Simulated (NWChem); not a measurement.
**SnS (SMILES [S][Sn]) at SVWN5/def2-SVP (density fitting with weigend coulomb fitting, core potential)**

Wanted: a structure relaxation of SnS. 

The calculation is run with NWChem 7.3.0.

**What was measured.**

From Huber and Herzberg, Constants of Diatomic Molecules, for the gas: bond length 2.20903 Å.

How close the calculation comes is told below.

## Step 1: Starting point

The species is SnS (2 atoms), meant as a singlet with charge 0. As SMILES, `[S][Sn]`. Geometry: the measured bond length. The run starts from this shape.

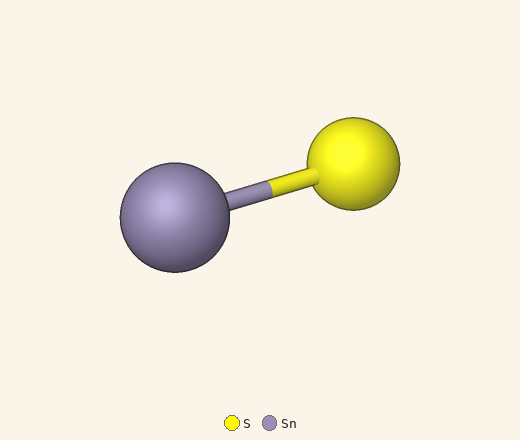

Viewed from a chosen angle; sulfur yellow, tin purple.

## Step 2: A structure relaxation at SVWN5/def2-SVP (density fitting with weigend coulomb fitting, core potential)

Contents of sp.xyz:

```xyz
2

S      0.000000     0.000000     0.000000
Sn     0.000000     0.000000     2.209026
```

Contents of sp.nw:

```
start sp
memory stack 880 mb heap 220 mb global 1100 mb

geometry
  load format xyz sp.xyz
end

basis spherical bse
  * library def2-SVP
end

ecp bse
  Sn library def2-SVP
end

basis "cd basis" spherical
  * library "weigend coulomb fitting"
end

dft
  xc slater vwn_5
  grid fine
  convergence energy 1e-08
  maxiter 100
  mulliken
  print low
end

driver
  tight
  maxiter 40
end

task dft optimize
```

Run with:

```bash
$ nwchem sp.nw > sp.out
```

The log of the run:

```text
[...]
 Group name             C4v
[...]
 d= 0,ls=0.0,diis     1   -610.5981184689 -6.95D+02  7.58D-02  5.45D-01     0.3
[...]
         Total DFT energy =     -610.714432960538
[...]
@    0    -610.71443296  0.0D+00  0.00810  0.00810  0.00000  0.00000      0.5
[...]
         Total DFT energy =     -610.714524690224
[...]
@    1    -610.71457268 -1.4D-04  0.00021  0.00021  0.00982  0.01702      0.9
[...]
         Total DFT energy =     -610.714572782816
[...]
         Total DFT energy =   -610.714572782816
[...]
@    2    -610.71457278 -9.8D-08  0.00001  0.00001  0.00026  0.00045      1.1
[...]
 d= 0,ls=0.0,diis     2   -610.7145727831  1.01D-11  1.04D-06  1.58D-10     1.2
         Total DFT energy =     -610.714572783062
      One electron energy =    -1093.063133735943
           Coulomb energy =      440.712918871083
    Exchange-Corr. energy =      -41.986377122691
 Nuclear repulsion energy =       83.622019204488
[...]
      Total Density - Mulliken Population Analysis
     ---------------------------------------------
    Atom       Charge   Shell Charges
 -----------   ------   -------------------------------------------------------
    1 S   16    16.23   2.00  1.98  1.30  0.63  5.92  1.76  2.62  0.02
    2 Sn  22    21.77   0.44  1.60  1.43  0.47  2.74  3.25  1.09  0.66  9.66  0.42
[...]
         Total DFT energy =   -610.714572783062
[...]
                         DFT ENERGY GRADIENTS
    atom               coordinates                        gradient
                 x          y          z           x          y          z
   1 S       0.000000   0.000000  -3.179947    0.000000   0.000000  -0.000001
   2 Sn      0.000000   0.000000   1.029471    0.000000   0.000000   0.000001
[...]
@    3    -610.71457278 -2.5D-10  0.00000  0.00000  0.00001  0.00001      1.3
[...]
      Optimization converged
[...]
@    3    -610.71457278 -2.5D-10  0.00000  0.00000  0.00001  0.00001      1.3
[...]
```

Run time: 1.8 s. Hardware: 1 thread of AMD EPYC 9R45 (Zen 5), shared host; peak memory 0.12 GiB.

Steps, from the record of the run:

```
step  energy from the first frame kept (eV)
   0                                 0.0000
   1                                -0.0038
   2                                -0.0038
   3                                -0.0038
```

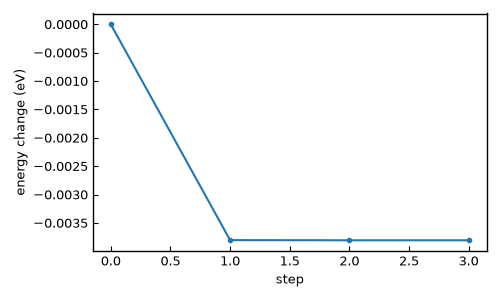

Energy along the run.

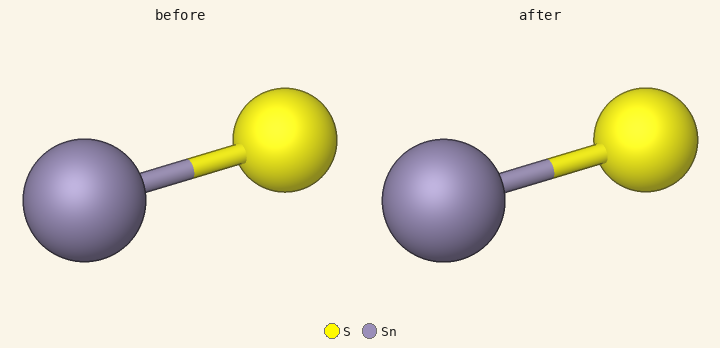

Before and after, at one scale.

After the run. Bond lengths: S1–Sn2 2.228 Å.

## Step 3: Outcome

Level: SVWN5/def2-SVP (density fitting with weigend coulomb fitting, core potential).

| quantity | value |
| --- | --- |
| total energy at the end | -610.71457 Eh |
| bond length | 2.228 Å |

In words: At the final geometry: Bond lengths: S1–Sn2 2.228 Å. The optimisation took 4 steps and changed the energy by -0.004 eV. Experiment gives 2.209 Å for the bond length (Huber and Herzberg, Constants of Diatomic Molecules), so the computed value is 0.019 Å (0.8 %) too high.
